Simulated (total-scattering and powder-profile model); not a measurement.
# RbMoPClO₅: G(r) from the crystal structure

RbMoPClO₅, tetragonal, space group P4/nmm (No. 129); a = 6.574 Å and c = 7.638 Å (computed by DFT). The reduced pair distribution function G(r) below was computed from this structure for X-rays, with data up to Q = 18 Å⁻¹.

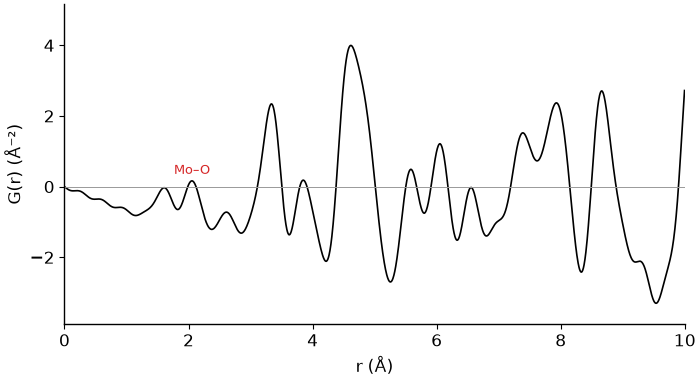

The first peak, at 1.61 Å, comes from P–O pairs: in the structure P has four O neighbours at 1.55 Å. Mo–O pairs at 1.70 Å lie under the same peak or beside it. Next come Mo–O pairs at 2.07 Å. Below the first distance there are no pairs, so G(r) falls along −4πρ₀r, here with ρ₀ = 0.055 atoms/Å³; the ripples on that line and between the peaks come from the cut at Q = 18 Å⁻¹. With X-rays a pair counts by the product of its electrons: Mo–Mo weighs 28 times as much as O–O.

| pair | distance (Å) | neighbours per first atom |
| --- | --- | --- |
| P–O | 1.55 | 4 |
| Mo–O | 1.70 | 1 |
| Mo–O | 2.07 | 4 |
| O–O | 2.46 to 2.57 | 2.4 |
| Mo–Cl | 2.61 | 1 |
| O–O | 2.84 to 2.91 | 3.2 |
| Rb–O | 3.12 | 4 |
